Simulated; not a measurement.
# Phonon branches of Hf

Hafnium (Hf, space group P6₃/mmc, No. 194), a = 3.205 Å and c = 5.074 Å. The phonons were computed with PBE by density-functional perturbation theory on 4 × 4 × 2 wavevectors (a plane-wave cutoff of 680 eV and 12 × 12 × 6 k-points). The density of states beside it is slightly smoothed.

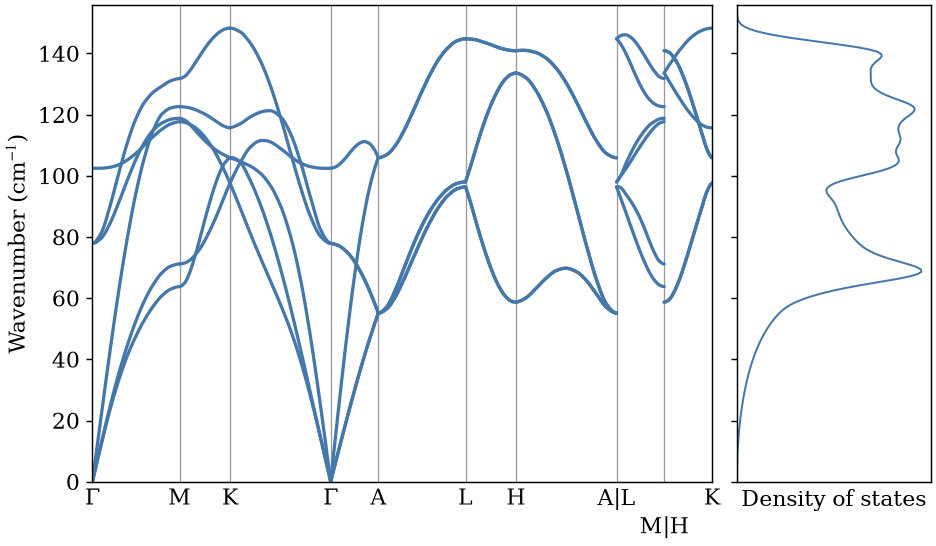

The top of the dispersion is 148 cm⁻¹, reached at K. Half of the modes lie below 104 cm⁻¹. Along Γ–A, for example, the two lowest branches coincide: they are the transverse acoustic pair, which reaches 55.1 cm⁻¹ at A. The zero-point energy comes to 18.6 meV per atom.

Cost of the run (DFPT phonons and electron-phonon coupling, PBE, Hf, 2 atoms, k-mesh 12×12×6, cutoff 680.3 eV, q-mesh 4×4×2): 3 min of wall time on 16 threads of Arm Neoverse V2, shared host.
